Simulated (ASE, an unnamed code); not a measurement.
# P-1 (COD entry) HgC4F6, size series (88 atoms): a single point, part 2 of 2

Aim: energy, forces, charges and density of states of P-1 (COD entry) HgC4F6, size series (88 atoms) at a fixed geometry.

unnamed code; Kohn-Sham DFT, r2SCAN, PAW (set soft_2), plane waves.

The cell: 8 Hg, 32 C and 48 F. The Brillouin zone is sampled at Γ only, in a cell whose shortest periodic width is 9 Å. Spin–orbit coupling is left out.

So far. Step 2 (Plane-wave single point): Mean intrinsic-atomic-orbital charges: C +0.13, F -0.27, Hg +1.11 e. The largest share in the top eV of filled states is C p (67 % of the projected weight), and in the lowest eV of empty states C p (78 % of the projected weight).

## 3. Structure statistics

These statistics describe the geometry on which the runs were made.

Density 3.99 g/cm³, 13.73 Å³ an atom.

g(r), total and by pair (bins of 0.2 Å):

```tsv
r (Å)	total	F-F	F-C	F-Hg	C-C	C-Hg	Hg-Hg
1.20	1.22	0.00	3.08	0.00	0.00	0.00	0.00
1.40	3.31	0.00	5.50	0.00	8.55	0.00	0.00
1.60	0.00	0.00	0.00	0.00	0.00	0.00	0.00
1.80	0.00	0.00	0.00	0.00	0.00	0.00	0.00
2.00	0.51	0.00	0.00	0.00	0.00	7.70	0.00
2.20	0.82	1.48	0.97	0.00	0.00	0.00	0.00
2.40	0.73	0.00	1.85	0.00	0.00	0.00	0.00
2.60	0.28	0.94	0.00	0.00	0.00	0.00	0.00
2.80	0.26	0.87	0.00	0.00	0.00	0.00	0.00
3.00	1.11	0.73	0.53	4.61	0.00	3.40	0.00
3.20	1.91	3.55	0.48	3.92	2.10	0.00	0.00
3.40	1.30	1.21	1.72	0.00	1.94	0.00	0.00
3.60	1.38	1.29	1.52	3.23	0.57	0.00	0.00
3.80	1.57	0.92	3.12	0.00	0.50	0.00	0.00
4.00	0.81	0.62	0.95	0.00	0.94	1.85	0.00
4.20	0.61	0.00	0.55	1.15	0.41	3.41	0.00
4.40	0.87	0.86	0.76	2.04	0.00	1.60	0.00
4.60	0.61	0.31	0.71	0.92	1.08	0.00	0.00
4.80	1.03	0.60	1.07	0.00	1.26	3.88	0.00
5.00	1.39	1.87	0.81	2.40	1.81	0.00	4.86
5.20	0.55	1.11	0.19	0.75	0.56	0.00	0.00
5.40	0.79	0.92	0.87	0.00	0.79	1.06	0.00
5.60	0.83	1.18	0.63	0.00	1.22	0.96	0.00
5.80	1.43	1.59	1.05	1.80	2.46	0.00	3.67
6.00	0.78	0.75	0.84	1.11	0.84	0.00	0.00
6.20	0.93	0.43	1.70	0.00	0.59	0.79	0.00
6.40	1.90	1.71	1.84	1.47	2.93	0.74	8.77
6.60	1.34	1.45	1.38	1.39	0.85	1.38	2.69
```

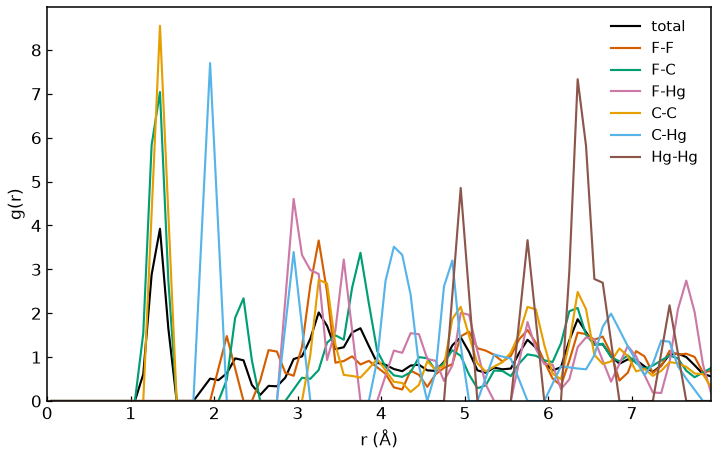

Pair distribution functions, lightly smoothed.

Bonds by pair of elements; cutoffs follow the first minimum of g(r), held within bounds set by covalent radii, and pairs that aren't listed don't count as bonded:

```tsv
pair A-B	cutoff (Å)	bonds	mean length (Å)	spread (Å)	shortest (Å)	B about A	A about B
F-C	1.62	48	1.32	0.032	1.28	1	1.5
C-C	1.73	16	1.32	0	1.32	1	1
C-Hg	2.33	16	2.00	0	2.00	0.5	2
```

How many atoms have how many bonded neighbours:

```tsv
element	mean	1	2	3
C	3	0	0	32
F	1	48	0	0
Hg	2	0	8	0
```

Bond angles, per cent of each kind in bins of 5°:

```tsv
angle (°)	C-C-F	F-C-F	F-C-Hg	C-C-Hg
110–115	0.0	100.0	0.0	0.0
115–120	33.3	0.0	100.0	0.0
120–125	33.3	0.0	0.0	0.0
125–130	33.3	0.0	0.0	100.0
```

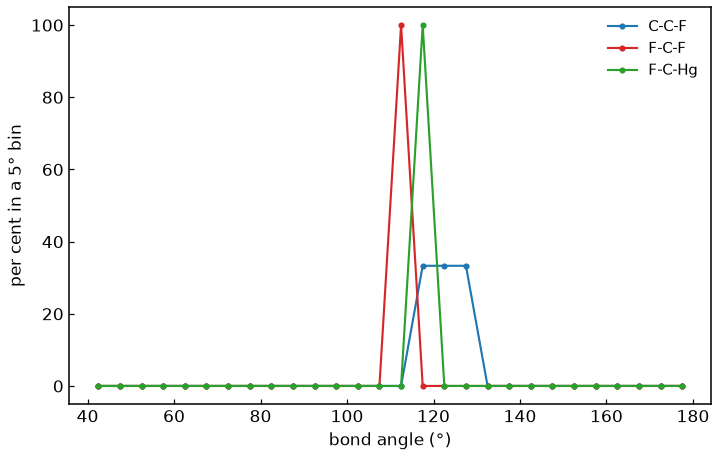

Distributions of the most common bond angles.

Bond angles (no mean is given where the spread exceeds 20°):

```tsv
angle	count	mean (°)	spread (°)
C-C-F	48	122	4.1
F-C-F	16	111	0
F-C-Hg	16	118	0
C-C-Hg	16	125	0
C-Hg-C	8	180	0
```

First main peaks of g(r), for some of the pairs, lie near 1.32 Å (F-C), 2.95 Å (F-Hg), 1.32 Å (C-C), 1.98 Å (C-Hg) and 4.98 Å (Hg-Hg). Counting bonds as in the table, all C atoms have 3, all F atoms have 1 and all Hg atoms have 2 bonded neighbours. The C-C-F angle averages 122° with a spread of 4°.

Local excerpt of 11 atoms (numbers count through the whole input) about F8, which bears the longest force; x, y, z are measured from there.

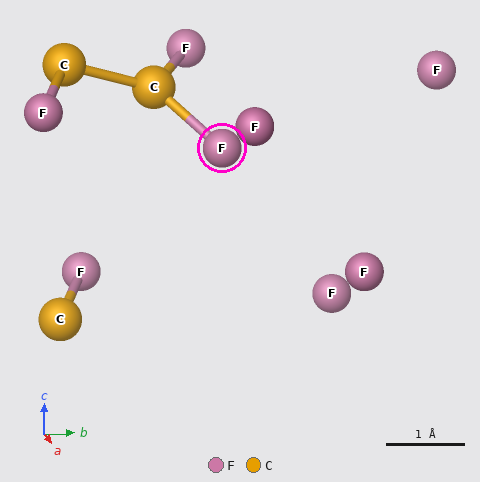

The atoms of the table, within 3.2 Å (arrows a, b, c point along x, y, z); some may hide others; the central atom is ringed.

```tsv
atom	x	y	z	distance (Å)	bonds	intrinsic-atomic-orbital charge (e)	Fx	Fy	Fz (eV/Å)
F8	0.00	0.00	0.00	0.00	1	-0.24	1.00	0.99	-0.90
C4	-0.80	-0.75	0.67	1.28	3	0.55	-0.67	-0.10	0.44
F10	-1.93	-0.12	0.92	2.14	1	-0.27	-0.06	-0.15	0.07
C2	-0.53	-1.98	1.07	2.31	3	-0.29	0.16	-0.04	-0.08
F6	0.69	-2.48	0.71	2.67	1	-0.30	0.29	0.00	-0.15
F9	1.87	1.53	-1.30	2.74	1	-0.24	-1.00	-0.99	0.90
F55	-1.15	1.65	-2.22	3.00	1	-0.27	0.06	0.15	-0.07
F54	3.02	-0.12	0.92	3.16	1	-0.27	-0.06	-0.15	0.07
C69	-0.87	-1.97	-2.37	3.20	3	-0.29	-0.16	0.04	0.08
F28	-1.00	3.00	0.71	3.24	1	-0.30	0.29	0.00	-0.15
F73	-2.08	-1.47	-2.01	3.25	1	-0.30	-0.29	0.00	0.15
```

The column of bonds counts only the pairs F-C within 1.62 Å, C-C within 1.73 Å, C-Hg within 2.33 Å; other neighbours, such as metal atoms beside each other in a compound, aren't counted, and periodic images can show an atom twice.

## 4. What came out

| Property | Result |
| --- | --- |
| free energy per atom | -1789.5495 eV/atom |
| density | 3.987 g/cm³ |
| pressure | 4.743 GPa |
| r.m.s. force component | 0.4681 eV/Å |
| gap (highest filled to lowest empty level) | 3.917 eV |
| wall time of the 1 DFT run | 20 s |

What this shows: The highest filled and lowest empty levels differ by 3.92 eV at Γ alone; the mesh holds the band edges only if they fold onto it, so the gap at this level can be narrower or closed. Counting bonds as in the table, all C atoms have 3, all F atoms have 1 and all Hg atoms have 2 bonded neighbours.

What to keep in mind: The geometry starts from published positions and isn't relaxed at this level: its force components are 0.47 eV/Å r.m.s. The pressure of 4.7 GPa belongs to a cell and atoms that aren't relaxed at this level.

Wall times in the study that this comes from, which may hold more runs than are used here (HgC4F6, 88 atoms), on shared hosts:

| program | run | level | k-mesh | cutoff | hardware | wall time |
| --- | --- | --- | --- | --- | --- | --- |
| ASE | building the cell | – | – | – | 1 thread of Intel Xeon at 2.80GHz (Skylake/Cascade Lake) | 1.5 s |
| unnamed code | SCF and DOS | r2SCAN | 1×1×1 | 500 eV | 8 threads of Arm Neoverse V2 | 20 s |

[Logs are printed without paths, hosts, clocks, repeated set-up lines and the standing remarks that a program may print on its own settings, such as how far it seeks lower states.]

[Hosts, paths, dates, database ids (printed as entryN), source tags and the programs' standing remarks are cut or masked in the printed files.]
